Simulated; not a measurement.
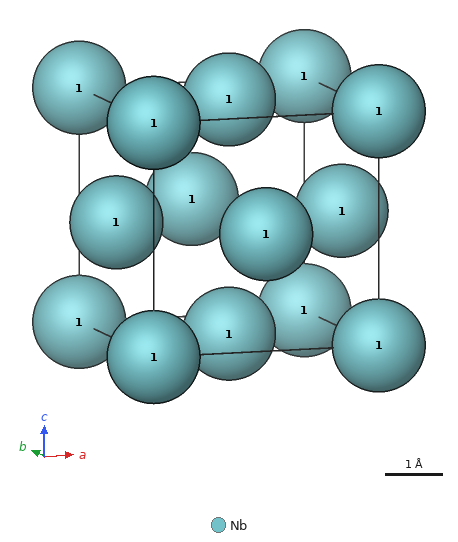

*The structure (spheres-only view of the cell 4 times as large as that of the calculation, set on its symmetry axes, seen slightly off an axis; atoms are numbered from 1 in the order of the input).*

Run report: Nb, single-point calculation

Nb (Fm-3m, 1 atom in the cell), computed with DFT, LDA, PAW with the program's default frozen-core files, scalar-relativistic, spin-polarised.

The structure derives from an entry of the Crystallography Open Database. It belongs to a series of runs on one base structure; here: free moments from the typed start, PAW files. Figures and captions count atoms from 1; the log counts them from 0 in places.

**Output**
```
Engine: dft, aarch64-unknown-linux-gnu
Pseudopotentials: kind: paw
Pseudopotential: Nb, paw, valence charge 13, recommended cutoff 420 eV (normal), Nb.paw
Functional definition: SPW92
  exchange = slater_x
  correlation = pw_c
Crystal: 1 atoms, lattice volume = 18.922 Å³
Basis set: ecut = 420 eV, 339 PW (Γ)
Bands: 11, of which v1, the nominal top of the filled ones, is band 7 counted from 1 (6 counted from 0)
Symmetry: 48 space group operations
Space group: Fm-3m (ITA 225), of the structure as read, at distance tolerance 2.7e-5 Å
Magnetic group: BNS 225.116 (UNI 1618), of the structure as read, at distance tolerance 2.7e-5 Å
k-points: 84 of 2197
Non-local potential: Nb, projectors of the file, l = 0: 3, l = 1: 2, l = 2: 2, l = 3: 1
PAW form: soft (Blöchl's): semilocal exchange-correlation on the pseudo side does not see the compensation charge
PAW frozen core: Nb, regenerated for the run's functional, and the local potential with it (the file was generated under x = pbe(κ = 0.804, μ = 0.2195149727645171), c = pbe(β = 0.06672455060314922))
PAW one-centre angular grid: Nb, 590 points (default); XC on 64 Gauss nodes
Initial density: superposition of atomic densities (chi_scale 0.1, normalization cell)
Starting moments: Σ|m| = 1 μB on 1 of 1 site
Initial wavefunctions: pseudopotential atomic-orbital guess
Functional: x = slater, c = lda
SCF iter   1: F=—  HF=-4442.666627 eV  |F-HF|=—  |Δ(HF+E_count)|=         —  Δρ=7.39e-2 (↑7.39e-2 ↓3.32e-2)  dr2=1.42e0  dr2_m=2.74e-1  M=0.307 μB ∫|m|=0.307 μB  β_m=0.30  ethr=3.10e-3  ⟨swp⟩=5.1  Hψ=10536  notcnv=0
preconditioner: auto → none  [metal: Δε(μ)=0.021 eV  Ē_g=7.409 eV  σ=0.050 eV  W_gap=0.10  n_scr=0 (ndim 8)  ℏωp=19.1 eV  f_vac=0.000  D(μ)=1.66/eV (n_scr^D=14)]
SCF iter   2: F=—  HF=-4442.263785 eV  |F-HF|=—  |Δ(HF+E_count)|=   4.03e-1  Δρ=4.40e-2 (↑4.40e-2 ↓2.70e-2)  dr2=3.39e-1  dr2_m=1.44e-1  M=0.271 μB ∫|m|=0.271 μB  β_m=0.30  ethr=3.10e-3  ⟨swp⟩=3.0  Hψ=4703  notcnv=0  defer=12
SCF iter   3: F=—  HF=-4442.164501 eV  |F-HF|=—  |Δ(HF+E_count)|=   9.93e-2  Δρ=2.42e-2 (↑1.96e-2 ↓2.42e-2)  dr2=1.83e-2  dr2_m=7.30e-2  M=0.253 μB ∫|m|=0.253 μB  β_m=0.30  ethr=2.61e-3  ⟨swp⟩=2.5  Hψ=3263  notcnv=0  defer=12
SCF iter   4: F=—  HF=-4442.172697 eV  |F-HF|=—  |Δ(HF+E_count)|=   8.20e-3  Δρ=1.58e-2 (↑1.58e-2 ↓1.54e-2)  dr2=2.20e-4  dr2_m=4.21e-2  M=0.214 μB ∫|m|=0.214 μB  β_m=0.30  ethr=1.41e-4  ⟨swp⟩=3.0  Hψ=3682  notcnv=0  defer=12
SCF iter   5: F=—  HF=-4442.180786 eV  |F-HF|=—  |Δ(HF+E_count)|=   8.09e-3  Δρ=1.20e-2 (↑1.20e-2 ↓1.19e-2)  dr2=2.11e-5  dr2_m=2.48e-2  M=0.182 μB ∫|m|=0.182 μB  β_m=0.30  ethr=1.69e-6  ⟨swp⟩=1.6  Hψ=2270  notcnv=0  defer=12
SCF iter   6: F=—  HF=-4442.185863 eV  |F-HF|=—  |Δ(HF+E_count)|=   5.08e-3  Δρ=9.29e-3 (↑9.19e-3 ↓9.29e-3)  dr2=2.51e-5  dr2_m=1.48e-2  M=0.154 μB ∫|m|=0.154 μB  β_m=0.30  ethr=1.62e-7  ⟨swp⟩=2.0  Hψ=2964  notcnv=0  defer=12
SCF iter   7: F=—  HF=-4442.189085 eV  |F-HF|=—  |Δ(HF+E_count)|=   3.22e-3  Δρ=7.24e-3 (↑7.24e-3 ↓7.19e-3)  dr2=2.84e-6  dr2_m=9.02e-3  M=0.131 μB ∫|m|=0.131 μB  β_m=0.30  ethr=1.62e-7  ⟨swp⟩=2.2  Hψ=2693  notcnv=0  defer=12
Mixer restart at iter 7: flushing history
spin-set hold released at iteration 7 (site moments contracting): the magnetisation degrees of freedom join the quasi-Newton model from the next iteration; the mixer history was flushed
SCF iter   8: F=—  HF=-4442.191183 eV  |F-HF|=—  |Δ(HF+E_count)|=   2.10e-3  Δρ=5.69e-3 (↑5.69e-3 ↓5.65e-3)  dr2=2.67e-6  dr2_m=5.57e-3  M=0.111 μB ∫|m|=0.111 μB  β_m=0.61  ethr=2.18e-8  ⟨swp⟩=2.0  Hψ=2983  notcnv=0  defer=12
SCF iter   9: F=—  HF=-4442.195307 eV  |F-HF|=—  |Δ(HF+E_count)|=   4.12e-3  Δρ=9.26e-4 (↑9.15e-4 ↓9.26e-4)  dr2=2.45e-7  dr2_m=1.47e-4  M=0.032 μB ∫|m|=0.032 μB  β_m=0.82  ethr=2.05e-8  ⟨swp⟩=3.3  Hψ=3631  notcnv=0  defer=12
SCF iter  10: F=—  HF=-4442.195592 eV  |F-HF|=—  |Δ(HF+E_count)|=   2.85e-4  Δρ=2.96e-4 (↑2.96e-4 ↓2.94e-4)  dr2=2.70e-7  dr2_m=1.50e-5  M=0.011 μB ∫|m|=0.011 μB  β_m=0.91  ethr=7.69e-10  ⟨swp⟩=10.3  Hψ=13640  notcnv=0
SCF iter  11: F=—  HF=-4442.195633 eV  |F-HF|=—  |Δ(HF+E_count)|=   4.01e-5  Δρ=3.36e-5 (↑3.29e-5 ↓3.36e-5)  dr2=7.78e-7  dr2_m=2.92e-8  M=0.000 μB ∫|m|=0.000 μB  β_m=0.75  ethr=1.89e-9  ⟨swp⟩=2.6  Hψ=3158  notcnv=0
iter 12 did not close the SCF: its close was put off for a magnetic moment that had not settled (scf_convergence_deferred on its scf_iter line)
SCF iter  12: F=-4442.195632 eV  HF=-4442.195632 eV  |F-HF|=1.02e-8  |Δ(HF+E_count)|=   2.74e-7  Δρ=7.62e-6 (↑6.87e-6 ↓7.62e-6)  dr2=1.88e-9  dr2_m=8.75e-9  M=0.000 μB ∫|m|=0.000 μB  β_m=0.87  ethr=7.69e-10  ⟨swp⟩=5.1  Hψ=9376  notcnv=0
iter 13 did not close the SCF: its close was put off for a magnetic moment that had not settled (scf_convergence_deferred on its scf_iter line)
SCF iter  13: F=-4442.195632 eV  HF=-4442.195632 eV  |F-HF|=1.14e-10  |Δ(HF+E_count)|=   1.48e-8  Δρ=7.12e-7 (↑6.72e-7 ↓7.12e-7)  dr2=2.16e-12  dr2_m=8.25e-11  M=0.000 μB ∫|m|=0.000 μB  β_m=0.94  ethr=1.44e-11  ⟨swp⟩=4.0  Hψ=8317  notcnv=0
SCF iter  14: F=-4442.195632 eV  HF=-4442.195632 eV  |F-HF|=9.09e-13  |Δ(HF+E_count)|=  1.55e-10  Δρ=2.96e-8 (↑2.23e-8 ↓2.96e-8)  dr2=2.10e-14  dr2_m=1.13e-13  M=-0.000 μB ∫|m|=0.000 μB  ethr=1.00e-12  ⟨swp⟩=3.0  Hψ=6960  notcnv=0
WARN: the starting moments were not kept: the SCF closed with an absolute magnetisation of 1.3e-7 μB, where they sum to 1 μB in size (1 site). That is at most 0.1 of that sum. Measured as dr2_m measures the in/out step, that magnetisation stands 4.4e-15 eV from none, at or under the dr2_threshold of 1.0e-7 eV: it is no larger than a step whose dr2_m would equal this threshold. The system may hold no moment; this SCF shows only that its start led to no more than that. To try another start: raise the starting moments (crystal.atoms[].spin, magnetization.per_species, magnetization.initial_magnetization, or on a non-collinear deck that types none of these the spinor_matrix: blocks that start its atoms; where the total moment is fixed, keep their sum and leave initial_magnetization as it is; typed ones take the place of any that the run laid by itself, positive ones on a crystal's lanthanoids without a Hubbard term where scf.initial_density.shell_occupations: [] is typed) or, if the notice of its spin-set hold's release reads "site moments contracting" or "site moments show no strong build", lengthen the hold (scf.mixing.spin_hold: { on: { confirm: 4 } }). Each may lead to a state that holds a moment. A second SCF, from the converged charge density, with the starting moments and any scf.initial_density.shell_occupations laid on it anew, would have followed, and was not run: the deck does not ask for one (magnetization.retry_lost_moments is false, the default). To let it run, set magnetization.retry_lost_moments: true and run the deck again, where that key's refused combinations let it; where memory then withholds it, that run's warning says so.
SCF 1 converged in 14 iterations: F = -4442.195632 eV  dr2 = 2.10e-14
  greatest PAW one-centre occupation: 0.997 electrons in one spin orbital (limit 2), on the Nb atom at site 0 (counted from 0), in its partial waves of l = 0
```

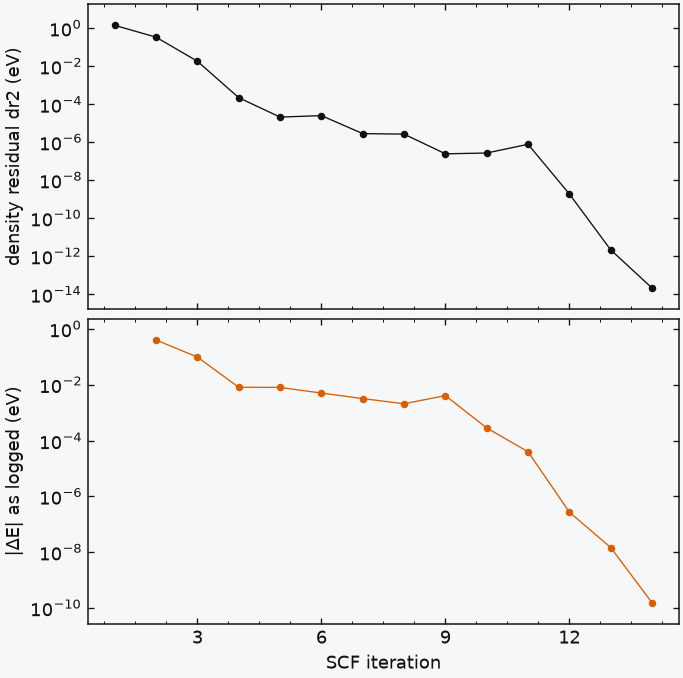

*Convergence of the self-consistent field: density residual dr2 and size of the energy change against the SCF iteration.*

The residual comes down, with one marked jump up, by a factor of about 3, at step 11.

```
SCF converged after 14 iterations
Magnetization: -0.0000 μB (6.5000 up, 6.5000 down)
Absolute magnetization: 0.0000 μB (∫|ρ↑−ρ↓|, with the PAW one-centre terms)
Spin contamination: 0.0000 ħ² per cell (⟨S²⟩ above its minimum at these occupations)
Per-site moments (μB) at R_I (Å): [(-9.260948208357912e-8, 1.2338129448228772)]
Free energy (F): -4442.195632 eV
Harris-Foulkes:  -4442.195632 eV  (|F-HF|=9.09e-13)
Internal energy: -4442.181883 eV  (E = F + TS)
E sigma→0 (E₀):  -4442.188758 eV
Entropy (-TS):   -0.013749 eV (-13.749 meV/atom)
Fermi energy:    16.829830 eV
--- Per-component energies (eV) ---
  E_band       = -83.279726
  E_kinetic    = 393.743117
  E_local      = -727.267518  (includes V_loc(G=0)·N_el)
  E_nonlocal   = 124.181960
  E_hartree    = 224.347861
  E_xc         = -173.766893
  E_vxc        = -211.754849  (∫ρ·V_xc dr)
  E_paw        = -2964.999108  (= ΣΔE_a)
  E_vpaw       = -110.878166  (= ΣTr[D̂ρ^β])
  E_aug_tail   = 0.000007  (compensation charges beyond the density's cutoff)
  E_ewald      = -1318.847003
  E_core_change = 0.425694  (= ΣΔE_core)
  E_smearing   = -0.013749  (= −TS)
  E_closure    = 0.000000  (closes the sum)
  Σ components = -4442.195632   (vs F -4442.195632, Δ=0.00e0)
--- Forces (eV/Å), atoms counted from 1 ---
  atom   1  Nb     0.00000000    -0.00000000    -0.00000000
  max |Σ_I F_I| component: 6.16e-33 eV/Å
--- Stress (GPa, compression-positive) ---
      -10.285106      -0.000000      -0.000000
       -0.000000     -10.285106      -0.000000
        0.000000      -0.000000     -10.285106
  P = ⅓ Tr σ = -10.2851 GPa (-102.851 kbar)
--- Band table (eV; the first three rows and the last of 168) ---
  k-point 0 ↑: bands = ["-37.7846", "-13.2464", "-13.2464", "-13.2464", "10.6809", "16.9454", "16.9454", "16.9454", "19.4885", "19.4885", "28.6735"]
  k-point 1 ↑: bands = ["-37.7739", "-13.3178", "-13.2553", "-13.2553", "10.8987", "16.7812", "17.0446", "17.0446", "19.4027", "19.4027", "29.1041"]
  k-point 2 ↑: bands = ["-37.7441", "-13.5127", "-13.2798", "-13.2798", "11.4977", "16.4187", "17.2593", "17.2593", "19.2751", "19.2751", "30.0502"]
  k-point 83 ↓: bands = ["-37.5339", "-14.0600", "-13.9619", "-13.6658", "14.2651", "15.4649", "16.0065", "18.7791", "21.8675", "26.0083", "27.3141"]
--- Löwdin populations: 1 site ---
  site symbol       q [e]    m [muB]
     0     Nb     12.9461    -0.0000
  spilling = 0.004150 (of n_electrons = 13.000000)
```

**File populations.tsv**
```
# site	symbol	l	j	q_up	q_dn
# orbitals = lowdin
# n_electrons = 13.000000
# spilling = 0.004150
0	Nb	0_4S	-	0.957475	0.957475
0	Nb	0_5S	-	0.381105	0.381105
0	Nb	1_4P	-	2.989355	2.989355
0	Nb	2_4D	-	2.145090	2.145091
```

**File rho_z.tsv**
```
# z_ang	rho[e/angstrom^3]	rho_spin[e/angstrom^3]
# format = dft-planar-average/11
# lattice	0.000000000	2.115000000	2.115000000
# lattice	2.115000000	0.000000000	2.115000000
# lattice	2.115000000	2.115000000	0.000000000
# sites	1
# site	41	0.000000000	0.000000000	0.000000000
0.000000	1.282873e0	-2.229524e-8
0.149553	1.254838e0	-2.384931e-8
0.299106	1.164548e0	-2.743209e-8
0.448659	1.008262e0	-2.999680e-8
0.598212	8.069956e-1	-2.778567e-8
0.747765	6.040240e-1	-1.905660e-8
0.897319	4.393091e-1	-5.763367e-9
1.046872	3.292412e-1	7.986527e-9
1.196425	2.676131e-1	1.890423e-8
1.345978	2.388365e-1	2.574376e-8
1.495531	2.305995e-1	2.810418e-8
1.645084	2.388365e-1	2.574376e-8
1.794637	2.676131e-1	1.890423e-8
1.944190	3.292412e-1	7.986527e-9
2.093743	4.393091e-1	-5.763367e-9
2.243296	6.040240e-1	-1.905660e-8
2.392849	8.069956e-1	-2.778567e-8
2.542402	1.008262e0	-2.999680e-8
2.691956	1.164548e0	-2.743209e-8
2.841509	1.254838e0	-2.384931e-8
```

**File v_z.tsv**
```
# z_ang	v_es[eV]	v_tot_up[eV]	v_tot_dn[eV]
# format = dft-planar-average/11
# xc	lda
# density_cutoff_ev	1680
# datasets	Nb=:simpson_from_first_knot:soft:shift=-1634310
# lattice	0.000000000	2.115000000	2.115000000
# lattice	2.115000000	0.000000000	2.115000000
# lattice	2.115000000	2.115000000	0.000000000
# sites	1
# site	41	0.000000000	0.000000000	0.000000000
0.000000	-4.950517e0	-1.978851e1	-1.978851e1
0.149553	-4.335276e0	-1.906351e1	-1.906351e1
0.299106	-2.564275e0	-1.695800e1	-1.695800e1
0.448659	1.532798e-1	-1.368867e1	-1.368867e1
0.598212	3.502427e0	-9.621519e0	-9.621519e0
0.747765	7.086041e0	-5.245172e0	-5.245172e0
0.897319	1.046296e1	-1.104441e0	-1.104441e0
1.046872	1.323409e1	2.312901e0	2.312901e0
1.196425	1.515798e1	4.707201e0	4.707201e0
1.345978	1.621414e1	6.038671e0	6.038671e0
1.495531	1.653711e1	6.450709e0	6.450710e0
1.645084	1.621414e1	6.038671e0	6.038671e0
1.794637	1.515798e1	4.707201e0	4.707201e0
1.944190	1.323409e1	2.312901e0	2.312901e0
2.093743	1.046296e1	-1.104441e0	-1.104441e0
2.243296	7.086041e0	-5.245172e0	-5.245172e0
2.392849	3.502427e0	-9.621519e0	-9.621519e0
2.542402	1.532798e-1	-1.368867e1	-1.368867e1
2.691956	-2.564275e0	-1.695800e1	-1.695800e1
2.841509	-4.335276e0	-1.906351e1	-1.906351e1
```

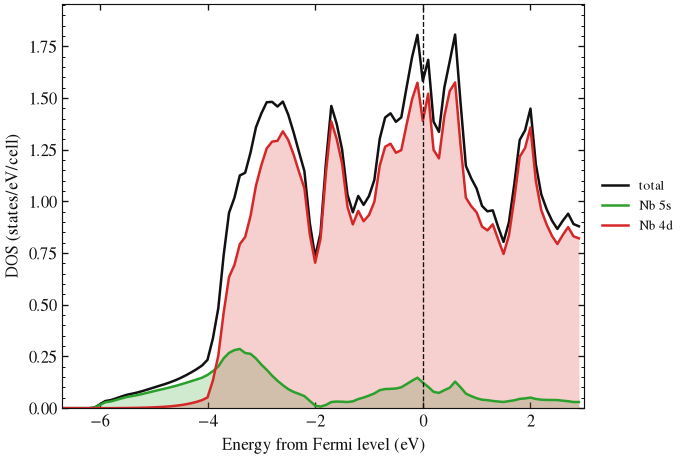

*Density of states (projected on Löwdin-orthogonalised atomic shells), with energies from the Fermi level.*

There are states at the Fermi level: a metal at this level of theory.

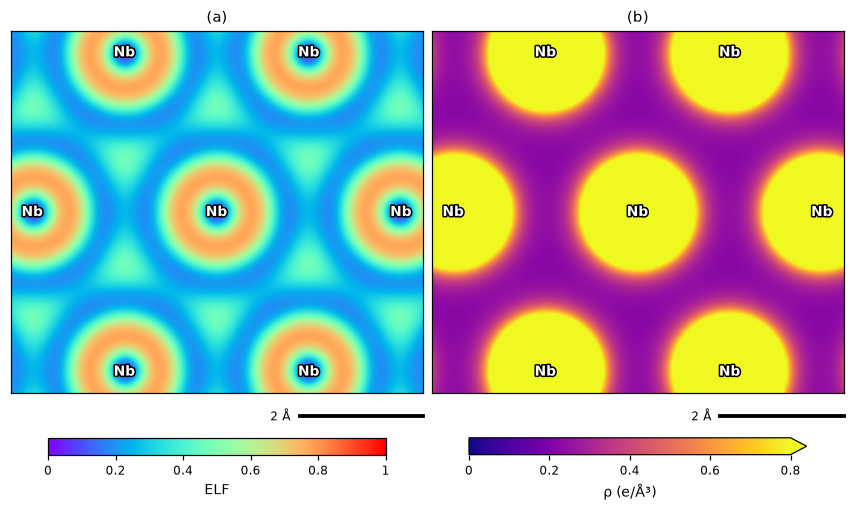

*(a) electron localisation function; (b) valence charge density (pseudo) on the (111) plane of the conventional cell.*

Atoms in the plane: Nb. Nb–Nb (2.99 Å): ρ at the midpoint is about 0.25 e/Å³; the ELF is about 0.25 at the midpoint; no shared electron pair. Away from the nuclei the density in this plane falls to 0.22 e/Å³ at its lowest. The strong features right at Nb lie inside the PAW spheres (semicore, d or f shells) and say nothing about bonding. Core electrons are frozen (PAW), so the fields are smoothed inside the atomic spheres.

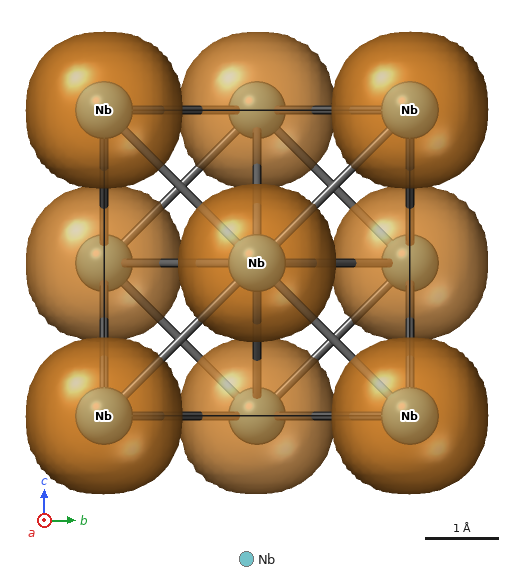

*Isosurface of the valence electron density at 0.4 e/Å³ (orange), seen along the a axis. Sticks mark near contacts. The outline is the cell set on symmetry axes.*

At this value the density breaks into separate islands; it holds about 75 % of the electrons treated as valence (semicore included). It is pinched off along the Nb–Nb (2.99 Å) contacts. On the grid the lowest density along these lines, outside the cores, is 0.24 e/Å³ (Nb–Nb, 2.99 Å).

This output came from the following input.

**Input**
```yaml
crystal:
  lattice:
    - [0.0, 2.115, 2.115]
    - [2.115, 0.0, 2.115]
    - [2.115, 2.115, 0.0]
  atoms:
    - { symbol: Nb, position: [0.0, 0.0, 0.0], spin: 1.0 }
magnetization:
  spin_polarized: true
kpoints:
  mp_grid: { grid: [13, 13, 13] }
scf:
  occupations: { method: fermi_dirac, width: 0.05 }
  lower_state_search: "off"
hamiltonian:
  xc: lda
  pseudopotentials: { kind: paw }
output:
  forces: true
  stress: true
  eigenvalues: true
  populations: true
  dos: { projected: true, de: 0.1, e_range: [-8, 5] }
  write_density: true
  write_potential: true
  elf: true
  volumetric_format: npy
```

Run as:
```bash
dft run input.yaml --threads 1 --pin off --max-ram 3072MiB --backend cpu --events-out ev --progress --plain --runs-dir out
```

**Results in brief**

```json
{"quantity": "outcome", "value": "converged"}
{"quantity": "space group (tolerance 0.01 Å)", "value": "Fm-3m (225)"}
{"quantity": "electrons treated", "value": "13"}
{"quantity": "free energy", "value": "−4442.1956 eV"}
{"quantity": "Fermi energy", "value": "16.830 eV"}
{"quantity": "net moment of the cell", "value": "0.00 μB"}
{"quantity": "integrated absolute moment", "value": "0.00 μB"}
{"quantity": "pressure", "value": "−10.29 GPa"}
{"quantity": "electronic character", "value": "metal"}
{"quantity": "largest force (length of the vector)", "value": "under 0.001 eV/Å"}
{"quantity": "hardware", "value": "1 thread of Arm Neoverse V1, 24 GiB of memory available, shared host"}
{"quantity": "wall time", "value": "5.7 s"}
{"quantity": "peak memory", "value": "0.26 GiB"}
```

**Remarks**

The program warns: some starting moments were not kept. The cell is under a tension of 10.3 GPa at this level, so it is not at its equilibrium volume.
